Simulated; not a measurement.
## Geometry relaxation, with input and output: EuCuSF (part 1 of 2)

System: EuCuSF (P4/nmm, 8 atoms in the cell).
Method: DFT PBE+U, scalar-relativistic, plane waves, PAW, Ueff = 5 eV on Eu f; Ueff = 4 eV on Cu d, spin-polarised.

The structure derives from an entry of the Crystallography Open Database. Figures and captions count atoms from 1; the log counts them from 0 in places.

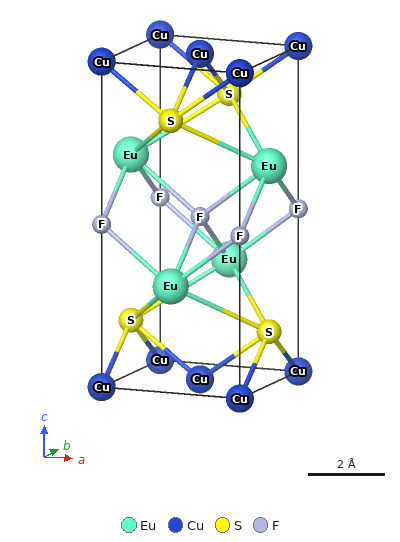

*The input geometry (ball-and-stick view of the cell of the calculation, seen slightly off an axis). An atom can appear more than once, as a periodic image.*

Near neighbours in the periodic cell (some may lie outside the picture): Eu has 4 F at 2.50 Å and 4 S at 3.15 Å; Cu has 4 S at 2.45 Å; S has 4 Cu at 2.45 Å and 4 Eu at 3.15 Å; F has 4 Eu at 2.50 Å.

## Input
```yaml
crystal:
  lattice:
    - [3.9643420988, 0.0, 0.0]
    - [0.0, 3.9643420988, 0.0]
    - [0.0, 0.0, 8.7686629118]
  atoms:
    - { symbol: Eu, position: [0.5, 0.0, 0.3269966496], spin: 7.41 }
    - { symbol: Eu, position: [0.0, 0.5, 0.6730033504], spin: 7.41 }
    - { symbol: Cu, position: [0.5, 0.5, 0.0] }
    - { symbol: Cu, position: [0.0, 0.0, 0.0] }
    - { symbol: S, position: [0.5, 0.0, 0.8362285034] }
    - { symbol: S, position: [0.0, 0.5, 0.1637714966] }
    - { symbol: F, position: [0.5, 0.5, 0.5] }
    - { symbol: F, position: [0.0, 0.0, 0.5] }
basis:
  ecutwfc: 420
kpoints:
  mp_grid: { grid: [6, 6, 4] }
hamiltonian:
  xc: pbe
  hubbard:
    sites:
      - { species: Eu, l: f, u_eff: 5.0 }
      - { species: Cu, l: d, u_eff: 4.0 }
scf:
  occupations: { method: gaussian, width: 0.02 }
  lower_state_search: "off"
output:
  forces: true
  stress: true
  eigenvalues: true
  populations: true
  hubbard: { sites: [{ species: Eu, l: f }] }
  write_density: true
  write_potential: true
  elf: true
  volumetric_format: npy
magnetization:
  spin_polarized: true
relax:
  adjacent_minimum: "off"
  f_tol: 0.005
  max_steps: 80
  cell: { stress_tol: 0.05 }
```

Hardware: 8 threads of Arm Neoverse V1, 24 GiB of memory available, shared host.

Launch command:
```bash
dft run input.yaml --threads 8 --pin off --max-ram 14336MiB --backend cpu --events-out ev --progress --plain --runs-dir out
```

## Log
```
Eu: projections on atomic orbitals take those of the free atom [Kr 4d10] 4f7 5s2 5p6 5d0 6s2, of charge +0.00 (hamiltonian.pseudopotentials.projection_atoms); the dataset's partial waves leave at most 1.0e-3 of an orbital's norm unspanned inside its sphere
Cu: projections on atomic orbitals take those of the free atom [Ne] 3s2 3p6 3d10 4s1, of charge +0.00 (hamiltonian.pseudopotentials.projection_atoms); the dataset's partial waves leave at most 2.0e-6 of an orbital's norm unspanned inside its sphere
S: projections on atomic orbitals take those of the free atom [Ne] 3s2 3p4, of charge +0.00 (hamiltonian.pseudopotentials.projection_atoms); the dataset's partial waves leave at most 1.6e-7 of an orbital's norm unspanned inside its sphere
F: projections on atomic orbitals take those of the free atom [He] 2s2 2p5, of charge +0.00 (hamiltonian.pseudopotentials.projection_atoms); the dataset's partial waves leave at most 1.6e-8 of an orbital's norm unspanned inside its sphere
Engine: dft, aarch64-unknown-linux-gnu
Pseudopotentials: kind: paw
Pseudopotential: Eu, paw, valence charge 17, recommended cutoff 420 eV (normal), Eu.paw
Pseudopotential: Cu, paw, valence charge 19, recommended cutoff 420 eV (normal), Cu.paw
Pseudopotential: S, paw, valence charge 6, recommended cutoff 420 eV (normal), S.paw
Pseudopotential: F, paw, valence charge 7, recommended cutoff 420 eV (normal), F.paw
Functional definition: PBE
  parameter kappa = 0.804
  parameter beta = 0.06672455060314922
  exchange = pbe_x(kappa = kappa, mu = beta*pi^2/3)
  correlation = pbe_c(beta = beta)
Crystal: 8 atoms, lattice volume = 137.808 Å³
Basis set: ecut = 420 eV, 2685 PW (Γ), exchange–correlation on 54×54×120 points (8 copies of the dense FFT grid, shifted against one another)
Bands: 68, of which v1, the nominal top of the filled ones, is band 49 counted from 1 (48 counted from 0)
Symmetry: 16 space group operations
Space group: P4/nmm (ITA 129), of the structure as read, at distance tolerance 5.2e-5 Å
Magnetic group: BNS 129.411 (UNI 1071), of the structure as read, at distance tolerance 5.2e-5 Å
k-points: 30 of 144
Non-local potential: Eu, projectors of the file, l = 0: 3, l = 1: 2, l = 2: 2, l = 3: 3
Non-local potential: Cu, projectors of the file, l = 0: 3, l = 1: 2, l = 2: 3, l = 3: 1
Non-local potential: S, projectors of the file, l = 0: 2, l = 1: 2, l = 2: 2
Non-local potential: F, projectors of the file, l = 0: 2, l = 1: 2, l = 2: 1
PAW form: soft (Blöchl's): semilocal exchange-correlation on the pseudo side does not see the compensation charge
PAW one-centre angular grid: Eu, 590 points (default); XC on 64 Gauss nodes
PAW one-centre angular grid: Cu, 590 points (default); XC on 64 Gauss nodes
PAW one-centre angular grid: S, 110 points (default); XC on 64 Gauss nodes
PAW one-centre angular grid: F, 110 points (default); XC on 64 Gauss nodes
Initial density: superposition of atomic densities (chi_scale 0.1, normalization cell, long waves kept whole (reshape's long-wave potential 6.14 eV rms))
Starting moments: Σ|m| = 14.82 μB on 2 of 8 sites
Initial wavefunctions: pseudopotential atomic-orbital guess
Functional: x = pbe(κ = 0.804, μ = 0.2195149727645171), c = pbe(β = 0.06672455060314922)
SCF iter   1: F=—  HF=-34342.164524 eV  |F-HF|=—  |Δ(HF+E_count)|=         —  Δρ=3.54e-1 (↑3.54e-1 ↓3.38e-1)  dr2=1.90e3  dr2_m=4.58e1  M=13.889 μB ∫|m|=14.092 μB  β_m=1.00  ethr=3.10e-3  ⟨swp⟩=11.5  Hψ=23314  notcnv=0  defer=7
preconditioner: auto → Kerker (q_TF=auto, 2.578 Å⁻¹)  [metal: Δε(μ)=0.018 eV  Ē_g=15.974 eV  σ=0.020 eV  W_gap=0.40  n_scr=38 (ndim 8)  ℏωp=27.9 eV  f_vac=0.000  D(μ)=4.57/eV (n_scr^D=38)]
spin=Collinear: Kerker preconditioning applied to the charge; magnetization (m = ρ↑ − ρ↓) channel mixes plain (no charge-response kernel on spin).
SCF iter   2: F=—  HF=-34233.465058 eV  |F-HF|=—  |Δ(HF+E_count)|=    1.09e2  Δρ=3.54e-1 (↑3.54e-1 ↓1.12e-1)  dr2=5.55e2  dr2_m=3.25e1  M=7.235 μB ∫|m|=7.658 μB  β_m=0.30  ethr=3.10e-3  ⟨swp⟩=5.2  Hψ=14268  notcnv=0  defer=475
SCF iter   3: F=—  HF=-34240.689914 eV  |F-HF|=—  |Δ(HF+E_count)|=    7.22e0  Δρ=2.01e-1 (↑2.01e-1 ↓1.39e-1)  dr2=1.92e2  dr2_m=1.89e0  M=11.739 μB ∫|m|=11.884 μB  β_m=1.00  ethr=3.10e-3  ⟨swp⟩=6.3  Hψ=13116  notcnv=0  defer=370
SCF iter   4: F=—  HF=-34226.473998 eV  |F-HF|=—  |Δ(HF+E_count)|=    1.42e1  Δρ=1.92e-1 (↑1.92e-1 ↓1.01e-1)  dr2=4.65e1  dr2_m=2.39e1  M=14.000 μB ∫|m|=14.054 μB  β_m=1.00  ethr=3.10e-3  ⟨swp⟩=5.5  Hψ=10794  notcnv=0  defer=430
SCF iter   5: F=—  HF=-34251.110924 eV  |F-HF|=—  |Δ(HF+E_count)|=    2.46e1  Δρ=6.43e-1 (↑6.43e-1 ↓9.62e-2)  dr2=9.87e2  dr2_m=1.21e2  M=3.030 μB ∫|m|=3.849 μB  β_m=0.30  ethr=3.10e-3  ⟨swp⟩=8.1  Hψ=14978  notcnv=0  defer=416
SCF iter   6: F=—  HF=-34210.208116 eV  |F-HF|=—  |Δ(HF+E_count)|=    4.09e1  Δρ=9.74e-2 (↑9.74e-2 ↓8.36e-2)  dr2=2.23e1  dr2_m=7.87e0  M=13.770 μB ∫|m|=13.953 μB  β_m=1.00  ethr=3.10e-3  ⟨swp⟩=6.1  Hψ=10626  notcnv=0  defer=488
SCF iter   7: F=—  HF=-34205.785364 eV  |F-HF|=—  |Δ(HF+E_count)|=    4.42e0  Δρ=3.86e-2 (↑3.86e-2 ↓2.45e-2)  dr2=9.11e0  dr2_m=3.90e-1  M=14.000 μB ∫|m|=14.247 μB  β_m=1.00  ethr=3.10e-3  ⟨swp⟩=5.6  Hψ=9593  notcnv=0  defer=439
SCF iter   8: F=—  HF=-34207.669816 eV  |F-HF|=—  |Δ(HF+E_count)|=    1.88e0  Δρ=1.74e-2 (↑1.74e-2 ↓1.45e-2)  dr2=2.41e0  dr2_m=1.69e-2  M=14.000 μB ∫|m|=14.222 μB  β_m=0.30  ethr=3.10e-3  ⟨swp⟩=7.5  Hψ=11208  notcnv=0  defer=428
Mixer restart at iter 8: flushing history
spin-set hold released at iteration 8 (site moments contracting): the magnetisation degrees of freedom join the quasi-Newton model from the next iteration; the mixer history was flushed
SCF iter   9: F=—  HF=-34211.039797 eV  |F-HF|=—  |Δ(HF+E_count)|=    3.37e0  Δρ=1.15e-2 (↑1.15e-2 ↓9.82e-3)  dr2=1.52e0  dr2_m=9.20e-3  M=14.000 μB ∫|m|=14.216 μB  β_m=0.65  ethr=2.46e-3  ⟨swp⟩=3.4  Hψ=6822  notcnv=0  defer=420
SCF iter  10: F=—  HF=-34214.044008 eV  |F-HF|=—  |Δ(HF+E_count)|=    3.00e0  Δρ=1.63e-2 (↑1.63e-2 ↓4.83e-3)  dr2=1.08e0  dr2_m=8.73e-2  M=14.000 μB ∫|m|=14.156 μB  β_m=0.55  ethr=1.55e-3  ⟨swp⟩=7.0  Hψ=11658  notcnv=0  defer=472
SCF iter  11: F=—  HF=-34213.894123 eV  |F-HF|=—  |Δ(HF+E_count)|=   1.50e-1  Δρ=5.07e-3 (↑5.07e-3 ↓4.34e-3)  dr2=6.65e-1  dr2_m=4.53e-3  M=14.000 μB ∫|m|=14.176 μB  β_m=0.77  ethr=1.10e-3  ⟨swp⟩=4.2  Hψ=6223  notcnv=0  defer=482
SCF iter  12: F=—  HF=-34213.842890 eV  |F-HF|=—  |Δ(HF+E_count)|=   5.12e-2  Δρ=6.64e-3 (↑6.64e-3 ↓6.46e-3)  dr2=3.33e-1  dr2_m=2.02e-4  M=14.000 μB ∫|m|=14.177 μB  β_m=0.64  ethr=6.79e-4  ⟨swp⟩=5.3  Hψ=7264  notcnv=0  defer=475
SCF iter  13: F=—  HF=-34213.779702 eV  |F-HF|=—  |Δ(HF+E_count)|=   6.32e-2  Δρ=2.98e-3 (↑2.98e-3 ↓2.88e-3)  dr2=1.82e-1  dr2_m=6.36e-4  M=14.000 μB ∫|m|=14.172 μB  β_m=0.59  ethr=3.40e-4  ⟨swp⟩=4.5  Hψ=8219  notcnv=0  defer=472
SCF iter  14: F=—  HF=-34213.755974 eV  |F-HF|=—  |Δ(HF+E_count)|=   2.37e-2  Δρ=2.17e-3 (↑2.17e-3 ↓1.78e-3)  dr2=6.57e-2  dr2_m=5.33e-4  M=14.000 μB ∫|m|=14.178 μB  β_m=0.71  ethr=1.85e-4  ⟨swp⟩=5.3  Hψ=6870  notcnv=0  defer=484
SCF iter  15: F=—  HF=-34213.743039 eV  |F-HF|=—  |Δ(HF+E_count)|=   1.29e-2  Δρ=1.02e-3 (↑1.02e-3 ↓7.30e-4)  dr2=1.00e-2  dr2_m=1.50e-4  M=14.000 μB ∫|m|=14.178 μB  β_m=0.67  ethr=6.70e-5  ⟨swp⟩=6.2  Hψ=8764  notcnv=0  defer=478
SCF iter  16: F=—  HF=-34213.740526 eV  |F-HF|=—  |Δ(HF+E_count)|=   2.51e-3  Δρ=3.63e-4 (↑3.63e-4 ↓2.86e-4)  dr2=1.24e-3  dr2_m=1.17e-5  M=14.000 μB ∫|m|=14.181 μB  β_m=0.83  ethr=1.02e-5  ⟨swp⟩=5.7  Hψ=8379  notcnv=0  defer=472
SCF iter  17: F=—  HF=-34213.740661 eV  |F-HF|=—  |Δ(HF+E_count)|=   1.35e-4  Δρ=2.28e-4 (↑2.28e-4 ↓2.20e-4)  dr2=4.59e-4  dr2_m=2.29e-6  M=14.000 μB ∫|m|=14.182 μB  β_m=0.92  ethr=1.27e-6  ⟨swp⟩=3.3  Hψ=6132  notcnv=0  defer=466
SCF iter  18: F=—  HF=-34213.740624 eV  |F-HF|=—  |Δ(HF+E_count)|=   3.69e-5  Δρ=6.51e-5 (↑6.51e-5 ↓4.88e-5)  dr2=1.47e-5  dr2_m=4.40e-7  M=14.000 μB ∫|m|=14.183 μB  β_m=0.96  ethr=4.68e-7  ⟨swp⟩=3.2  Hψ=6198  notcnv=0  defer=467
SCF iter  19: F=—  HF=-34213.740643 eV  |F-HF|=—  |Δ(HF+E_count)|=   1.94e-5  Δρ=5.83e-5 (↑5.83e-5 ↓3.43e-5)  dr2=7.28e-6  dr2_m=7.36e-7  M=14.000 μB ∫|m|=14.183 μB  β_m=0.82  ethr=1.50e-8  ⟨swp⟩=2.2  Hψ=6860  notcnv=0  defer=466
SCF iter  20: F=—  HF=-34213.740641 eV  |F-HF|=—  |Δ(HF+E_count)|=   2.22e-6  Δρ=1.53e-5 (↑1.53e-5 ↓1.39e-5)  dr2=1.10e-6  dr2_m=1.01e-8  M=14.000 μB ∫|m|=14.183 μB  β_m=0.91  ethr=7.42e-9  ⟨swp⟩=2.1  Hψ=6282  notcnv=0  defer=466
SCF iter  21: F=—  HF=-34213.740642 eV  |F-HF|=—  |Δ(HF+E_count)|=   6.23e-7  Δρ=4.64e-6 (↑4.64e-6 ↓4.50e-6)  dr2=1.25e-7  dr2_m=7.31e-10  M=14.000 μB ∫|m|=14.183 μB  β_m=0.95  ethr=1.12e-9  ⟨swp⟩=2.0  Hψ=5503  notcnv=0  defer=466
iter 22 did not close the SCF: its close was put off until two iterations running show no level that it waits for move by more than its bar (scf_convergence_deferred on its scf_iter line)
SCF iter  22: F=-34213.740642 eV  HF=-34213.740642 eV  |F-HF|=3.74e-8  |Δ(HF+E_count)|=   1.04e-7  Δρ=2.99e-6 (↑2.99e-6 ↓2.96e-6)  dr2=4.10e-8  dr2_m=4.46e-11  M=14.000 μB ∫|m|=14.183 μB  β_m=0.91  ethr=1.02e-10  ⟨swp⟩=20.8  Hψ=39073  notcnv=0
iter 23 did not close the SCF: its close was put off until two iterations running show no level that it waits for move by more than its bar (scf_convergence_deferred on its scf_iter line)
SCF iter  23: F=-34213.740642 eV  HF=-34213.740642 eV  |F-HF|=4.78e-8  |Δ(HF+E_count)|=   9.92e-9  Δρ=3.01e-6 (↑3.01e-6 ↓2.88e-6)  dr2=2.93e-8  dr2_m=6.37e-11  M=14.000 μB ∫|m|=14.183 μB  β_m=0.68  ethr=4.18e-11  ⟨swp⟩=6.9  Hψ=24503  notcnv=0
SCF iter  24: F=-34213.740642 eV  HF=-34213.740642 eV  |F-HF|=7.85e-9  |Δ(HF+E_count)|=   7.33e-9  Δρ=1.05e-6 (↑1.05e-6 ↓9.89e-7)  dr2=4.01e-9  dr2_m=1.08e-11  M=14.000 μB ∫|m|=14.183 μB  ethr=2.99e-11  ⟨swp⟩=6.3  Hψ=22235  notcnv=0
SCF 1 converged in 24 iterations: F = -34213.740642 eV  dr2 = 4.01e-9
  greatest PAW one-centre occupation: 1.000 electrons in one spin orbital (limit 2), on the Cu atom at site 3 (counted from 0), in its partial waves of l = 0
relax step   1: F+E_penalty+E_count = -34213.74064171 eV  Δ(F+E_penalty+E_count) = +0.000e0 eV  max|allowed force component| = 1.364e-2 eV/Å  Δτ_max = 0.0000 Å  P = +0.025 GPa  Ω = 137.808 Å³  (24 SCF iters, dr2 threshold 1.00e-7 eV, accepted)
Crystal: 8 atoms, lattice volume = 137.800 Å³
Initial density: handed on by an earlier stage of this run
Starting moments: Σ|m| = 14.82 μB on 2 of 8 sites; this step starts from the density that it was given
Initial wavefunctions: those handed on with the density
iter 1 solved again at ethr=8.33e-9 eV; its pass at ethr=3.10e-3 eV (dr2=8.16e-6 eV) is discarded
SCF iter   1: F=—  HF=-34213.740604 eV  |F-HF|=—  |Δ(HF+E_count)|=         —  Δρ=3.74e-4 (↑3.74e-4 ↓2.86e-4)  dr2=8.10e-6  dr2_m=1.36e-4  M=14.000 μB ∫|m|=14.183 μB  β_m=0.30  ethr=8.33e-9  ⟨swp⟩=3.1  Hψ=18460  notcnv=0
preconditioner: auto → Resta (q_TF=auto, 2.578 Å⁻¹)  ε∞=5.5  [insulator: Δε(μ)=1.507 eV  Ē_g=13.166 eV  σ=0.020 eV  W_gap=1.00  n_scr=38 (ndim 8)  ℏωp=27.9 eV  f_vac=0.021  D(μ)=0.00/eV (n_scr^D=0)  ε∞_Penn≈5.5]
spin=Collinear: Resta preconditioning applied to the charge; magnetization (m = ρ↑ − ρ↓) channel mixes plain (no charge-response kernel on spin).
SCF iter   2: F=—  HF=-34213.740639 eV  |F-HF|=—  |Δ(HF+E_count)|=   3.52e-5  Δρ=2.66e-4 (↑2.66e-4 ↓2.09e-4)  dr2=2.93e-6  dr2_m=7.08e-5  M=14.000 μB ∫|m|=14.183 μB  β_m=0.65  ethr=8.27e-9  ⟨swp⟩=2.3  Hψ=5456  notcnv=0
SCF iter   3: F=—  HF=-34213.740682 eV  |F-HF|=—  |Δ(HF+E_count)|=   4.24e-5  Δρ=5.05e-5 (↑4.96e-5 ↓5.05e-5)  dr2=7.95e-6  dr2_m=1.61e-7  M=14.000 μB ∫|m|=14.183 μB  β_m=0.50  ethr=2.99e-9  ⟨swp⟩=2.6  Hψ=7315  notcnv=0
SCF iter   4: F=—  HF=-34213.740679 eV  |F-HF|=—  |Δ(HF+E_count)|=   2.36e-6  Δρ=9.03e-6 (↑6.99e-6 ↓9.03e-6)  dr2=2.40e-7  dr2_m=3.40e-8  M=14.000 μB ∫|m|=14.183 μB  β_m=0.60  ethr=2.99e-9  ⟨swp⟩=2.0  Hψ=6919  notcnv=0
SCF iter   5: F=—  HF=-34213.740679 eV  |F-HF|=—  |Δ(HF+E_count)|=   1.97e-8  Δρ=2.97e-6 (↑2.97e-6 ↓2.33e-6)  dr2=3.64e-8  dr2_m=2.71e-9  M=14.000 μB ∫|m|=14.183 μB  β_m=0.62  ethr=2.45e-10  ⟨swp⟩=2.0  Hψ=6300  notcnv=0
SCF iter   6: F=-34213.740679 eV  HF=-34213.740679 eV  |F-HF|=3.94e-9  |Δ(HF+E_count)|=   3.06e-9  Δρ=1.36e-6 (↑1.36e-6 ↓9.71e-7)  dr2=9.94e-9  dr2_m=3.13e-10  M=14.000 μB ∫|m|=14.183 μB  ethr=1.19e-11  ⟨swp⟩=9.6  Hψ=24221  notcnv=0
SCF 2 converged in 6 iterations: F = -34213.740679 eV  dr2 = 9.94e-9
relax step   2: F+E_penalty+E_count = -34213.74067923 eV  Δ(F+E_penalty+E_count) = -3.752e-5 eV  max|allowed force component| = 6.169e-3 eV/Å  Δτ_max = 0.0011 Å  P = +0.025 GPa  Ω = 137.800 Å³  energy of the carried Pulay correction = +1.376e-5 eV  (6 SCF iters, dr2 threshold 1.16e-8 eV, accepted)
Crystal: 8 atoms, lattice volume = 137.845 Å³
iter 1 solved again at ethr=2.07e-8 eV; its pass at ethr=3.10e-3 eV (dr2=2.03e-5 eV) is discarded
SCF iter   1: F=—  HF=-34213.740614 eV  |F-HF|=—  |Δ(HF+E_count)|=         —  Δρ=1.06e-4 (↑1.06e-4 ↓8.22e-5)  dr2=2.04e-5  dr2_m=1.03e-5  M=14.000 μB ∫|m|=14.183 μB  β_m=0.30  ethr=2.07e-8  ⟨swp⟩=2.3  Hψ=17191  notcnv=0
preconditioner: auto → Resta (q_TF=auto, 2.577 Å⁻¹)  ε∞=5.5  [insulator: Δε(μ)=1.505 eV  Ē_g=13.165 eV  σ=0.020 eV  W_gap=1.00  n_scr=38 (ndim 8)  ℏωp=27.9 eV  f_vac=0.021  D(μ)=0.00/eV (n_scr^D=0)  ε∞_Penn≈5.5]
spin=Collinear: Resta preconditioning applied to the charge; magnetization (m = ρ↑ − ρ↓) channel mixes plain (no charge-response kernel on spin).
SCF iter   2: F=—  HF=-34213.740617 eV  |F-HF|=—  |Δ(HF+E_count)|=   3.15e-6  Δρ=7.41e-5 (↑7.41e-5 ↓5.95e-5)  dr2=8.37e-6  dr2_m=5.32e-6  M=14.000 μB ∫|m|=14.183 μB  β_m=0.60  ethr=2.07e-8  ⟨swp⟩=1.0  Hψ=4080  notcnv=0
SCF iter   3: F=—  HF=-34213.740614 eV  |F-HF|=—  |Δ(HF+E_count)|=   3.65e-6  Δρ=1.96e-5 (↑1.93e-5 ↓1.96e-5)  dr2=1.48e-6  dr2_m=9.64e-8  M=14.000 μB ∫|m|=14.183 μB  β_m=0.53  ethr=8.54e-9  ⟨swp⟩=2.0  Hψ=6221  notcnv=0
SCF iter   4: F=—  HF=-34213.740613 eV  |F-HF|=—  |Δ(HF+E_count)|=   2.94e-7  Δρ=8.99e-6 (↑8.96e-6 ↓8.99e-6)  dr2=2.76e-7  dr2_m=1.32e-8  M=14.000 μB ∫|m|=14.183 μB  β_m=0.52  ethr=1.51e-9  ⟨swp⟩=2.0  Hψ=6823  notcnv=0
SCF iter   5: F=—  HF=-34213.740613 eV  |F-HF|=—  |Δ(HF+E_count)|=   6.09e-8  Δρ=2.93e-6 (↑2.93e-6 ↓2.24e-6)  dr2=3.86e-8  dr2_m=9.84e-10  M=14.000 μB ∫|m|=14.183 μB  β_m=0.57  ethr=2.82e-10  ⟨swp⟩=2.0  Hψ=5119  notcnv=0
SCF iter   6: F=—  HF=-34213.740613 eV  |F-HF|=—  |Δ(HF+E_count)|=   8.43e-9  Δρ=9.59e-7 (↑9.59e-7 ↓8.74e-7)  dr2=8.63e-9  dr2_m=2.48e-10  M=14.000 μB ∫|m|=14.183 μB  β_m=0.79  ethr=3.94e-11  ⟨swp⟩=2.0  Hψ=5065  notcnv=0
SCF iter   7: F=-34213.740613 eV  HF=-34213.740613 eV  |F-HF|=2.11e-10  |Δ(HF+E_count)|=  1.24e-10  Δρ=4.21e-7 (↑4.21e-7 ↓3.00e-7)  dr2=5.39e-10  dr2_m=2.15e-11  M=14.000 μB ∫|m|=14.183 μB  ethr=2.43e-12  ⟨swp⟩=8.3  Hψ=22083  notcnv=0
SCF 3 converged in 7 iterations: F = -34213.740613 eV  dr2 = 5.39e-10
relax step   3: F+E_penalty+E_count = -34213.74061335 eV  Δ(F+E_penalty+E_count) = +6.588e-5 eV  max|allowed force component| = 2.462e-4 eV/Å  Δτ_max = 0.0006 Å  P = -0.004 GPa  Ω = 137.845 Å³  energy of the carried Pulay correction = -5.946e-5 eV  (7 SCF iters, dr2 threshold 2.38e-9 eV, accepted)
Initial wavefunctions: pseudopotential atomic-orbital guess (no wavefunctions were taken with the density)
iter 1 solved again at ethr=1.32e-7 eV; its pass at ethr=3.10e-3 eV (dr2=1.29e-4 eV) is discarded
SCF iter   1: F=—  HF=-34213.740703 eV  |F-HF|=—  |Δ(HF+E_count)|=         —  Δρ=1.70e-6 (↑1.55e-6 ↓1.70e-6)  dr2=2.30e-9  dr2_m=2.68e-10  M=14.000 μB ∫|m|=14.183 μB  β_m=0.30  ethr=1.32e-7  ⟨swp⟩=3.8  Hψ=27236  notcnv=0
eigensolver tolerance schedule: the retry pair's looser diagonalisation over-reported the residual by 56045.07 of it (diagonalisation noise at an unbounded share of the residual, at the tolerance the schedule requests for it); recorded, not acted on — ethr = c·dr2/N_el stays at c = 1.0e-1
spin=Collinear: Resta preconditioning applied to the charge; magnetization (m = ρ↑ − ρ↓) channel mixes plain (no charge-response kernel on spin).
SCF iter   2: F=—  HF=-34213.740702 eV  |F-HF|=—  |Δ(HF+E_count)|=   1.52e-6  Δρ=1.08e-6 (↑1.08e-6 ↓1.03e-6)  dr2=1.05e-9  dr2_m=1.08e-10  M=14.000 μB ∫|m|=14.183 μB  β_m=0.47  ethr=2.35e-12  ⟨swp⟩=4.2  Hψ=11625  notcnv=0
SCF iter   3: F=—  HF=-34213.740702 eV  |F-HF|=—  |Δ(HF+E_count)|=   1.32e-9  Δρ=4.02e-7 (↑4.02e-7 ↓3.97e-7)  dr2=2.41e-10  dr2_m=1.55e-11  M=14.000 μB ∫|m|=14.183 μB  β_m=0.57  ethr=1.07e-12  ⟨swp⟩=2.0  Hψ=5196  notcnv=0
SCF iter   4: F=-34213.740702 eV  HF=-34213.740702 eV  |F-HF|=0.00e0  |Δ(HF+E_count)|=  2.33e-10  Δρ=9.94e-8 (↑9.13e-8 ↓9.94e-8)  dr2=3.65e-11  dr2_m=9.75e-13  M=14.000 μB ∫|m|=14.183 μB  ethr=1.00e-12  ⟨swp⟩=7.5  Hψ=19492  notcnv=0
SCF 4 converged in 4 iterations: F = -34213.740702 eV  dr2 = 3.65e-11
relax step   4: F+E_penalty+E_count = -34213.74070182 eV  Δ(F+E_penalty+E_count) = -8.847e-5 eV  max|allowed force component| = 2.454e-4 eV/Å  Δτ_max = 0.0000 Å  P = -0.003 GPa  Ω = 137.845 Å³  stress off target by 6.50e-3 GPa  SCF on the basis re-selected at this cell (its energy is not comparable with the rows above)  (4 SCF iters)
```

Run time: the PBE+U cell relaxation behind this (8 atoms in its input) needed 44 s on 8 threads of Arm Neoverse V1. The machine was shared, and the program was a development build.
